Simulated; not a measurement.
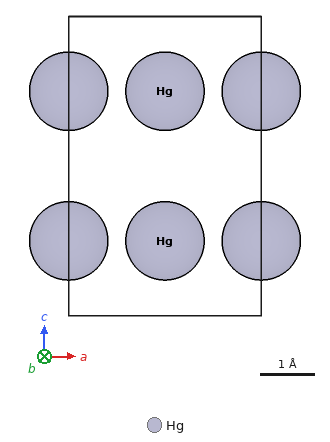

*The structure as given in the input (spheres-only view of the cell of the calculation, along the b axis).*

**Single-point calculation of Hg**

Hg (Cmcm, 4 atoms in the cell), computed with DFT PBE, scalar-relativistic, plane waves, PAW, no spin polarisation.

The structure derives from a Materials Project entry. It belongs to a series of runs on one base structure; here: the same crystal in its conventional cell.

The program's output
```
Engine: dft, aarch64-unknown-linux-gnu
Pseudopotentials: kind: paw
Pseudopotential: Hg, paw, valence charge 20, recommended cutoff 420 eV (normal), Hg.paw
Functional definition: PBE
  parameter kappa = 0.804
  parameter beta = 0.06672455060314922
  exchange = pbe_x(kappa = kappa, mu = beta*pi^2/3)
  correlation = pbe_c(beta = beta)
Crystal: 4 atoms, lattice volume = 125.510 Å³
Basis set: ecut = 420 eV, 2435 PW (Γ), exchange–correlation on 50×90×80 points (8 copies of the dense FFT grid, shifted against one another)
Bands: 48, of which v1, the nominal top of the filled ones, is band 40 counted from 1 (39 counted from 0)
Symmetry: 16 space group operations
Space group: Cmcm (ITA 63), of the structure as read, at distance tolerance 5.0e-5 Å
k-points: 96 of 360
Non-local potential: Hg, projectors of the file, l = 0: 3, l = 1: 2, l = 2: 2, l = 3: 1
PAW form: soft (Blöchl's): semilocal exchange-correlation on the pseudo side does not see the compensation charge
PAW one-centre angular grid: Hg, 590 points (default); XC on 64 Gauss nodes
Initial density: superposition of atomic densities (neutral atoms: chi_scale 0, normalization atom), corrected by the library's trained network
Initial wavefunctions: pseudopotential atomic-orbital guess
Functional: x = pbe(κ = 0.804, μ = 0.2195149727645171), c = pbe(β = 0.06672455060314922)
SCF iter   1: F=—  HF=-55253.836898 eV  |F-HF|=—  |Δ(HF+E_count)|=         —  Δρ=1.83e-3  dr2=4.49e-3  ethr=1.77e-3  ⟨swp⟩=6.7  Hψ=16499  notcnv=0  defer=3
preconditioner: auto → Resta (q_TF=auto, 2.531 Å⁻¹)  ε∞=6.3  [insulator: Δε(μ)=0.325 eV  Ē_g=9.994 eV  σ=0.020 eV  W_gap=1.00  n_scr=38 (ndim 8)  ℏωp=23.0 eV  f_vac=0.022  D(μ)=0.00/eV (n_scr^D=0)  ε∞_Penn≈6.3]
SCF iter   2: F=—  HF=-55253.838997 eV  |F-HF|=—  |Δ(HF+E_count)|=   2.10e-3  Δρ=1.04e-3  dr2=1.50e-3  ethr=5.61e-6  ⟨swp⟩=2.1  Hψ=7804  notcnv=0  defer=143
SCF iter   3: F=—  HF=-55253.839039 eV  |F-HF|=—  |Δ(HF+E_count)|=   4.15e-5  Δρ=2.41e-4  dr2=6.90e-5  ethr=1.88e-6  ⟨swp⟩=2.0  Hψ=6585  notcnv=0  defer=73
automatic band count: iteration 3 solves 47 bands in place of 48: the levels show a gap, and the empty bands left out lie too high to hold charge; the band table lists the bands solved (type scf.n_extra_bands for more)
SCF iter   4: F=—  HF=-55253.839092 eV  |F-HF|=—  |Δ(HF+E_count)|=   5.33e-5  Δρ=3.28e-5  dr2=9.56e-7  ethr=8.62e-8  ⟨swp⟩=2.0  Hψ=6635  notcnv=0  defer=73
SCF iter   5: F=—  HF=-55253.839095 eV  |F-HF|=—  |Δ(HF+E_count)|=   3.15e-6  Δρ=8.99e-6  dr2=1.13e-7  ethr=1.20e-9  ⟨swp⟩=2.0  Hψ=6635  notcnv=0  defer=73
SCF iter   6: F=-55253.839095 eV  HF=-55253.839095 eV  |F-HF|=7.93e-9  |Δ(HF+E_count)|=   2.89e-7  Δρ=4.72e-6  dr2=2.46e-8  ethr=1.25e-10  ⟨swp⟩=8.0  Hψ=18503  notcnv=0
SCF 1 converged in 6 iterations: F = -55253.839095 eV  dr2 = 2.46e-8
  greatest PAW one-centre occupation: 1.000 electrons in one spin orbital (limit 2), on the Hg atom at site 3 (counted from 0), in its partial waves of l = 0
SCF converged after 6 iterations
Free energy (F): -55253.839095 eV
Harris-Foulkes:  -55253.839095 eV  (|F-HF|=7.93e-9)
Internal energy: -55253.839095 eV  (E = F + TS)
E sigma→0 (E₀):  -55253.839095 eV
Fermi energy:    9.469907 eV
--- Per-component energies (eV) ---
  E_band       = -1888.915742
  E_kinetic    = 2419.498741
  E_local      = -11738.569289  (includes V_loc(G=0)·N_el)
  E_nonlocal   = 291.496564
  E_hartree    = 4982.859401
  E_xc         = -880.868269
  E_vxc        = -1047.359054  (∫ρ·V_xc dr)
  E_paw        = -39783.620243  (= ΣΔE_a)
  E_vpaw       = -1779.688963  (= ΣTr[D̂ρ^β])
  E_aug_tail   = 0.003730  (compensation charges beyond the density's cutoff)
  E_ewald      = -10544.639730
  E_smearing   = -0.000000  (= −TS)
  E_closure    = -0.000000  (closes the sum)
  Σ components = -55253.839095   (vs F -55253.839095, Δ=0.00e0)
--- Forces (eV/Å), atoms counted from 1 ---
  atom   1  Hg     0.00000000    -0.00055940     0.00000000
  atom   2  Hg     0.00000000     0.00055940     0.00000000
  atom   3  Hg     0.00000000    -0.00055940     0.00000000
  atom   4  Hg     0.00000000     0.00055940     0.00000000
  max |Σ_I F_I| component: 6.94e-18 eV/Å
--- Stress (GPa, compression-positive) ---
       -0.016241      -0.000000       0.000000
       -0.000000      -0.024103       0.000000
        0.000000       0.000000       0.035893
  P = ⅓ Tr σ = -0.0015 GPa (-0.015 kbar)
--- Band table (eV; the first three rows and the last of 96) ---
  k-point 0: bands = ["-104.2393", "-104.2391", "-104.2390", "-104.2390", "-52.6954", "-52.6912", "-52.6903", "-52.6888", "-52.6877", "-52.6872", "-52.6855", "-52.6854", "-52.6844", "-52.6842", "-52.6833", "-52.6832", "2.9210", "3.2182", "3.2297", "3.3784", "3.3920", "3.6063", "3.7117", "3.7200", "3.7451", "3.7964", "3.8004", "3.8216", "3.8312", "3.9072", "3.9299", "4.1793", "4.2508", "4.2776", "4.2840", "4.3210", "4.3633", "7.2274", "7.9786", "8.3170", "9.6301", "11.9873", "13.0024", "13.6921", "15.7272", "16.1296", "19.5699"]
  k-point 1: bands = ["-104.2392", "-104.2391", "-104.2390", "-104.2390", "-52.6947", "-52.6922", "-52.6900", "-52.6890", "-52.6870", "-52.6868", "-52.6854", "-52.6852", "-52.6851", "-52.6844", "-52.6834", "-52.6834", "3.0773", "3.2423", "3.2486", "3.2590", "3.5343", "3.6499", "3.6683", "3.6760", "3.7262", "3.7300", "3.7705", "3.7742", "3.9020", "3.9110", "3.9724", "4.2380", "4.2692", "4.2738", "4.2876", "4.3180", "4.3235", "7.0737", "7.3413", "8.1546", "11.0179", "11.1640", "12.3052", "14.9188", "15.9411", "16.9577", "19.6661"]
  k-point 2: bands = ["-104.2392", "-104.2391", "-104.2391", "-104.2390", "-52.6928", "-52.6926", "-52.6915", "-52.6875", "-52.6871", "-52.6864", "-52.6862", "-52.6850", "-52.6850", "-52.6848", "-52.6838", "-52.6838", "3.1983", "3.3255", "3.3380", "3.4302", "3.4834", "3.5465", "3.6402", "3.6464", "3.7118", "3.7158", "3.7722", "3.7929", "4.0310", "4.0381", "4.1280", "4.1298", "4.2325", "4.2330", "4.2936", "4.3098", "4.3549", "5.6425", "7.6973", "8.5261", "9.9534", "11.1175", "13.4643", "16.5530", "16.8104", "18.3590", "18.5975"]
  k-point 95: bands = ["-104.2391", "-104.2391", "-104.2391", "-104.2391", "-52.6925", "-52.6925", "-52.6925", "-52.6925", "-52.6865", "-52.6865", "-52.6865", "-52.6865", "-52.6858", "-52.6858", "-52.6858", "-52.6858", "3.2758", "3.2758", "3.2758", "3.2758", "3.4621", "3.4621", "3.4621", "3.4621", "3.9445", "3.9445", "3.9445", "3.9445", "4.2887", "4.2887", "4.2887", "4.2887", "4.3015", "4.3015", "4.3015", "4.3015", "8.2785", "8.2785", "8.2785", "8.2785", "10.1192", "10.1192", "10.1192", "10.1192", "17.4414", "17.4414", "17.4414"]
```

This output came from the following input.

Input
```yaml
crystal:
  lattice:
    - [3.5971299662, 0.0, 0.0]
    - [0.0, 6.2447138305, 0.0]
    - [0.0, 0.0, 5.5873772767]
  atoms:
    - { symbol: Hg, position: [0.5, 0.3340659382, 0.75] }
    - { symbol: Hg, position: [0.5, 0.6659340618, 0.25] }
    - { symbol: Hg, position: [0.0, 0.8340659382, 0.75] }
    - { symbol: Hg, position: [0.0, 0.1659340618, 0.25] }
basis:
  ecutwfc: 420
kpoints:
  mp_grid: { grid: [10, 6, 6] }
hamiltonian:
  xc: pbe
scf:
  occupations: { method: gaussian, width: 0.02 }
output:
  forces: true
  stress: true
  eigenvalues: true
```

Command:
```bash
dft run input.yaml --threads 1 --pin off --max-ram 1331MiB --backend cpu --events-out ev --progress --plain --runs-dir out
```

Summary

```json
{"quantity": "outcome", "value": "converged"}
{"quantity": "space group (tolerance 0.01 Å)", "value": "Cmcm (63)"}
{"quantity": "electrons treated", "value": "80"}
{"quantity": "free energy", "value": "−55253.8391 eV"}
{"quantity": "Fermi energy", "value": "9.470 eV"}
{"quantity": "gap on the k-point mesh", "value": "0.32 eV"}
{"quantity": "pressure", "value": "0.00 GPa"}
{"quantity": "largest force (length of the vector)", "value": "0.001 eV/Å"}
{"quantity": "hardware", "value": "1 thread of an Arm (aarch64) CPU, shared host"}
{"quantity": "wall time", "value": "23 s"}
{"quantity": "peak memory", "value": "0.59 GiB"}
```

Remarks

Spin–orbit coupling is left out, which matters for Hg.
